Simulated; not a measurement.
# C₂H₄N₂Si: single points with varied inputs, part 2 of 2

Gaussian basis; the settings change from run to run. Earlier steps stand in the parts before.

### Step 7. B3LYP5/def2-TZVPD

Set apart from the defaults: multiplicity 3, the search for lower states set to light.

in.yaml reads:

```yaml
crystal:
  periodic: [false, false, false]
  atoms:
    - {symbol: N, position_ang: [-0.139981, 2.069642, 0.535398]}
    - {symbol: C, position_ang: [0.008722, 0.879756, 0.171678]}
    - {symbol: N, position_ang: [0.972591, 0.361326, -0.781143]}
    - {symbol: C, position_ang: [0.705842, -0.902007, -0.791918]}
    - {symbol: Si, position_ang: [-0.703969, -0.858284, 0.462280]}
    - {symbol: H, position_ang: [0.535078, 2.673152, 0.056706]}
    - {symbol: H, position_ang: [1.272318, -1.581347, -1.424974]}
    - {symbol: H, position_ang: [-2.074796, -1.169052, -0.020893]}
    - {symbol: H, position_ang: [-0.487406, -1.519584, 1.775667]}
basis:
  gaussian: {orbitals: def2-TZVPD}
magnetization: {spin_polarized: true, initial_magnetization: 2}
hamiltonian: {xc: {name: B3LYP5}}
scf: {lower_state_search: light}
output: {forces: true}
```

Command:

```
dft run in.yaml --threads 2 --pin off --events-out ev --progress --plain --max-ram 4352MiB
```

The log of the run, cut to the lines that bear on the results:

```text
Functional definition: B3LYP5
  name "B3LYP5"
  cite "Stephens, Devlin, Chabalowski & Frisch, J. Phys. Chem. 98, 11623 (1994) doi:10.1021/j100096a001"
  cite "Becke, Phys. Rev. A 38, 3098 (1988) doi:10.1103/PhysRevA.38.3098"
  cite "Lee, Yang & Parr, Phys. Rev. B 37, 785 (1988) doi:10.1103/PhysRevB.37.785"
  cite "Vosko, Wilk & Nusair, Can. J. Phys. 58, 1200 (1980) doi:10.1139/p80-159"
[...]
1199 factors; their error is unknown
[...]
mean field -12989.77455441 eV, -477.3654100892 hartree, gradient 2.0e-5 eV, S^2 2.008538; 4 other end points of the search recorded, 0 dependent functions left out
[...]
reference -12989.77483728 eV, -477.3654204845 hartree; 23, 21 occupied and 204, 206 virtual orbitals, 1199 factors
Total energy: -12989.77483728 eV, -477.3654204845 hartree
Atom 0 at    -0.139981     2.069642     0.535398 Å, force    -0.037939     0.017388     0.036582 eV/Å
Atom 1 at     0.008722     0.879756     0.171678 Å, force     0.548621     2.852606     0.072322 eV/Å
Atom 2 at     0.972591     0.361326    -0.781143 Å, force    -1.674128     2.180306     1.904430 eV/Å
Atom 3 at     0.705842    -0.902007    -0.791918 Å, force     0.535121    -5.161638    -1.479876 eV/Å
Atom 4 at    -0.703969    -0.858284     0.462280 Å, force     1.024206    -0.455565    -0.993895 eV/Å
Atom 5 at     0.535078     2.673152     0.056706 Å, force    -0.270174     0.237156     0.285091 eV/Å
Atom 6 at     1.272318    -1.581347    -1.424974 Å, force    -0.316887    -0.221474     0.236748 eV/Å
Atom 7 at    -2.074796    -1.169052    -0.020893 Å, force     0.084191     0.278108    -0.043600 eV/Å
Atom 8 at    -0.487406    -1.519584     1.775667 Å, force     0.106989     0.273112    -0.017803 eV/Å
Dipole moment:    -0.046553    -0.332197    -0.023701 e Å
```

Run time: 18 s. Hardware: 2 threads of Arm Neoverse V1, shared host; peak memory 0.68 GiB.

Largest force 5.396 eV/Å, dipole 1.62 D, ⟨S²⟩ 2.009.

### Step 8. wB97X/def2-SVPD

in.yaml, as its differences from that of step 7:

```diff
@@ -13,6 +13,4 @@
 basis:
-  gaussian: {orbitals: def2-TZVPD}
-magnetization: {spin_polarized: true, initial_magnetization: 2}
-hamiltonian: {xc: {name: B3LYP5}}
-scf: {lower_state_search: light}
+  gaussian: {orbitals: def2-SVPD}
+hamiltonian: {xc: {name: wB97X}}
 output: {forces: true}
```

Same command.

The log of the run, cut to the lines that bear on the results:

```text
Functional definition: wB97X
  name "wB97X"
  cite "Chai & Head-Gordon, J. Chem. Phys. 128, 084106 (2008) doi:10.1063/1.2834918"
  cite "Becke, J. Chem. Phys. 107, 8554 (1997) doi:10.1063/1.475007"
[...]
  # The coefficients of nought are those of the uniform gas.
[...]
      + exact_x_lr(omega)
[...]
      + integral(e_c_pw_opposite_spin*poly(b97_u_opposite, 1, cos1, cos2, cos3, cos4))
1181 factors; their error is unknown
476 factors; integrals over basis functions are off by at most 5.6e-6 eV
[...]
mean field -12986.99841018 eV, -477.2633886704 hartree, gradient 2.9e-5 eV, S^2 0.000000; 0 other end points of the search recorded, 0 dependent functions left out
[...]
reference -12986.99837371 eV, -477.2633873300 hartree; 22, 22 occupied and 114, 114 virtual orbitals, 1181 factors
Total energy: -12986.99837371 eV, -477.2633873300 hartree
Atom 0 at    -0.139981     2.069642     0.535398 Å, force    -0.020877     0.267192     0.070284 eV/Å
Atom 1 at     0.008722     0.879756     0.171678 Å, force    -0.007752    -0.153222    -0.022571 eV/Å
Atom 2 at     0.972591     0.361326    -0.781143 Å, force     0.097706     0.049023    -0.076912 eV/Å
Atom 3 at     0.705842    -0.902007    -0.791918 Å, force     0.014085     0.106428     0.008253 eV/Å
Atom 4 at    -0.703969    -0.858284     0.462280 Å, force    -0.243138    -0.154667     0.184602 eV/Å
Atom 5 at     0.535078     2.673152     0.056706 Å, force     0.015847     0.048124    -0.004523 eV/Å
Atom 6 at     1.272318    -1.581347    -1.424974 Å, force     0.139269    -0.168609    -0.155933 eV/Å
Atom 7 at    -2.074796    -1.169052    -0.020893 Å, force    -0.032398     0.010542    -0.041024 eV/Å
Atom 8 at    -0.487406    -1.519584     1.775667 Å, force     0.037257    -0.004811     0.037825 eV/Å
Dipole moment:    -0.026118    -0.581731    -0.090446 e Å
```

It took 8 s on 2 threads of Arm Neoverse V1, shared host; peak memory 0.43 GiB.

Largest force 0.342 eV/Å, dipole 2.83 D.

### Step 9. SPW92/aug-cc-pVDZ

Options: atoms shaken by 0.08 Å.

in.yaml reads:

```yaml
crystal:
  periodic: [false, false, false]
  atoms:
    - {symbol: N, position_ang: [-0.232807, 2.053400, 0.558051]}
    - {symbol: C, position_ang: [-0.048651, 0.895384, 0.233770]}
    - {symbol: N, position_ang: [0.987498, 0.385306, -0.802468]}
    - {symbol: C, position_ang: [0.681564, -0.703011, -0.876753]}
    - {symbol: Si, position_ang: [-0.773619, -0.792083, 0.371200]}
    - {symbol: H, position_ang: [0.416996, 2.668222, 0.092667]}
    - {symbol: H, position_ang: [1.210989, -1.617854, -1.405862]}
    - {symbol: H, position_ang: [-2.179470, -1.069290, -0.191363]}
    - {symbol: H, position_ang: [-0.433123, -1.585050, 1.743255]}
basis:
  gaussian: {orbitals: aug-cc-pVDZ}
hamiltonian: {xc: {name: SPW92}}
output: {forces: true}
```

Launched as before.

The log of the run, cut to the lines that bear on the results:

```text
Functional definition: SPW92
  name "SPW92"
  cite "Dirac, Proc. Camb. Phil. Soc. 26, 376 (1930) doi:10.1017/S0305004100016108"
  cite "Slater, Phys. Rev. 81, 385 (1951) doi:10.1103/PhysRev.81.385"
  cite "Perdew & Wang, Phys. Rev. B 45, 13244 (1992) doi:10.1103/PhysRevB.45.13244"
[...]
1495 factors; their error is unknown
[...]
mean field -12918.05836139 eV, -474.7298886067 hartree, gradient 2.2e-5 eV, S^2 0.000000; 0 other end points of the search recorded, 0 dependent functions left out
[...]
reference -12918.05845434 eV, -474.7298920225 hartree; 22, 22 occupied and 133, 133 virtual orbitals, 1495 factors
Total energy: -12918.05845434 eV, -474.7298920225 hartree
Atom 0 at    -0.232807     2.053400     0.558051 Å, force    -1.150216     2.221402     1.480892 eV/Å
Atom 1 at    -0.048651     0.895384     0.233770 Å, force     1.278474    -1.102514    -1.855032 eV/Å
Atom 2 at     0.987498     0.385306    -0.802468 Å, force     3.472688    15.021742     1.855467 eV/Å
Atom 3 at     0.681564    -0.703011    -0.876753 Å, force    -3.351416   -17.316203    -1.428056 eV/Å
Atom 4 at    -0.773619    -0.792083     0.371200 Å, force    -0.334054    -2.196564     0.994085 eV/Å
Atom 5 at     0.416996     2.668222     0.092667 Å, force     0.775719     0.905951    -0.463210 eV/Å
Atom 6 at     1.210989    -1.617854    -1.405862 Å, force    -0.462281     1.657525     0.150313 eV/Å
Atom 7 at    -2.179470    -1.069290    -0.191363 Å, force     0.290552     0.131939     0.399192 eV/Å
Atom 8 at    -0.433123    -1.585050     1.743255 Å, force    -0.519466     0.676721    -1.133650 eV/Å
Dipole moment:    -0.053944    -0.351591    -0.081505 e Å
```

It took 2.1 s on 2 threads of Arm Neoverse V1, shared host; peak memory 0.43 GiB.

Largest force 17.695 eV/Å, dipole 1.75 D.

### Step 10. LC-wPBE/cc-pVDZ

Set apart from the defaults: charge +1, multiplicity 2, restricted open-shell orbitals, atoms shaken by 0.08 Å.

in.yaml reads:

```yaml
crystal:
  periodic: [false, false, false]
  atoms:
    - {symbol: N, position_ang: [-0.076432, 2.171500, 0.465856]}
    - {symbol: C, position_ang: [0.013875, 0.848999, 0.339361]}
    - {symbol: N, position_ang: [0.939013, 0.343655, -0.703460]}
    - {symbol: C, position_ang: [0.748970, -1.019671, -0.765672]}
    - {symbol: Si, position_ang: [-0.643795, -0.856572, 0.393547]}
    - {symbol: H, position_ang: [0.576829, 2.779146, 0.021965]}
    - {symbol: H, position_ang: [1.348125, -1.774720, -1.599009]}
    - {symbol: H, position_ang: [-2.039625, -1.167864, -0.058913]}
    - {symbol: H, position_ang: [-0.586237, -1.664768, 1.781705]}
basis:
  gaussian: {orbitals: cc-pVDZ}
total_charge: 1
magnetization: {spin_polarized: false, initial_magnetization: 1}
hamiltonian: {xc: {name: LC-wPBE}}
output: {forces: true}
```

Launched as before.

The log of the run, cut to the lines that bear on the results:

```text
Functional definition: LC-wPBE
  name "LC-wPBE"
  cite "Vydrov & Scuseria, J. Chem. Phys. 125, 234109 (2006) doi:10.1063/1.2409292"
  cite "Heyd & Scuseria, J. Chem. Phys. 120, 7274 (2004) doi:10.1063/1.1668634"
  cite "Ernzerhof & Perdew, J. Chem. Phys. 109, 3313 (1998) doi:10.1063/1.476928"
  cite "Perdew, Burke & Ernzerhof, Phys. Rev. Lett. 77, 3865 (1996) doi:10.1103/PhysRevLett.77.3865"
  parent pbe
[...]
1226 factors; their error is unknown
363 factors; integrals over basis functions are off by at most 2.1e-5 eV
[...]
mean field -12977.33725506 eV, -476.9083477685 hartree, gradient 5.1e-5 eV, S^2 0.750000; 5 other end points of the search recorded, 0 dependent functions left out
[...]
reference -12977.33725507 eV, -476.9083477687 hartree; 22, 21 occupied and 72, 73 virtual orbitals, 1226 factors
Total energy: -12977.33725507 eV, -476.9083477687 hartree
Atom 0 at    -0.076432     2.171500     0.465856 Å, force    -1.708918    -7.938835     1.449184 eV/Å
Atom 1 at     0.013875     0.848999     0.339361 Å, force     0.853177    10.782716    -0.595726 eV/Å
Atom 2 at     0.939013     0.343655    -0.703460 Å, force    -0.229004    -7.148734    -0.418855 eV/Å
Atom 3 at     0.748970    -1.019671    -0.765672 Å, force     3.680120     2.975640    -3.931688 eV/Å
Atom 4 at    -0.643795    -0.856572     0.393547 Å, force    -2.888709    -3.288464     3.506712 eV/Å
Atom 5 at     0.576829     2.779146     0.021965 Å, force     1.032910     0.550671    -0.751241 eV/Å
Atom 6 at     1.348125    -1.774720    -1.599009 Å, force    -1.711558     2.383869     2.723464 eV/Å
Atom 7 at    -2.039625    -1.167864    -0.058913 Å, force     0.400859     0.542365    -0.528391 eV/Å
Atom 8 at    -0.586237    -1.664768     1.781705 Å, force     0.571123     1.140771    -1.453460 eV/Å
Dipole moment:     0.247417    -0.514622    -0.344627 e Å
```

Run time: 9 s. Hardware: 2 threads of Arm Neoverse V1, shared host; peak memory 0.43 GiB.

Largest force 10.833 eV/Å.

### Step 11. All runs side by side

```csv
level,charge,multiplicity,geometry,functions,energy (eV),time
revPBE/cc-pVDZ,0,1,scaled,94,-12988.940,4 s
revPBE0/def2-TZVPP,-1,2,"shaken, point charge",222,-12991.778,14 s
B3LYP/pcseg-2,1,2,shaken,210,-12986.392,7 s
revPBE0/cc-pVTZ-DK,0,1,"relaxed, point charge",210,-13011.883,5.5 s
PBE0-DH/def2-SVPD,1,2,relaxed,136,-12968.714,18 s
B3LYP5/def2-TZVPD,0,3,relaxed,227,-12989.775,18 s
wB97X/def2-SVPD,0,1,relaxed,136,-12986.998,8 s
SPW92/aug-cc-pVDZ,0,1,shaken,155,-12918.058,2.1 s
LC-wPBE/cc-pVDZ,1,2,shaken,94,-12977.337,9 s
```

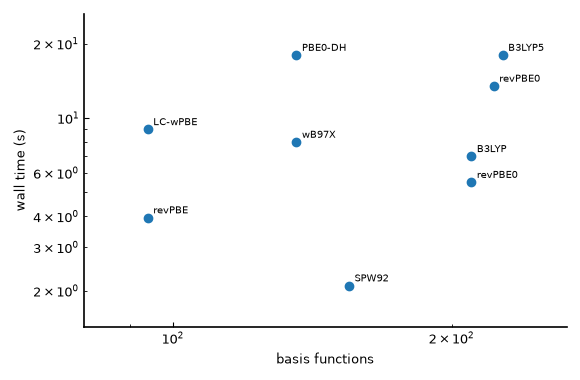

Wall time against the number of basis functions (shared host).

### Step 12. What came out

This closing draws on all 2 parts.

```
quantity                     value
    runs                         9
quickest  SPW92/aug-cc-pVDZ, 2.1 s
 slowest   PBE0-DH/def2-SVPD, 18 s
```

In words: The runs differ in state or geometry as well as level, so their energies can't be set against each other. Run time spans a factor of 9, from SPW92/aug-cc-pVDZ to PBE0-DH/def2-SVPD. The jobs differ in tasks and options as well as level. At the PBE0-D4/def2-TZVP geometry and in the same state, runs without warnings or point charges leave forces up to 0.34 eV/Å (wB97X/def2-SVPD), against 17.7 eV/Å where the atoms were moved.
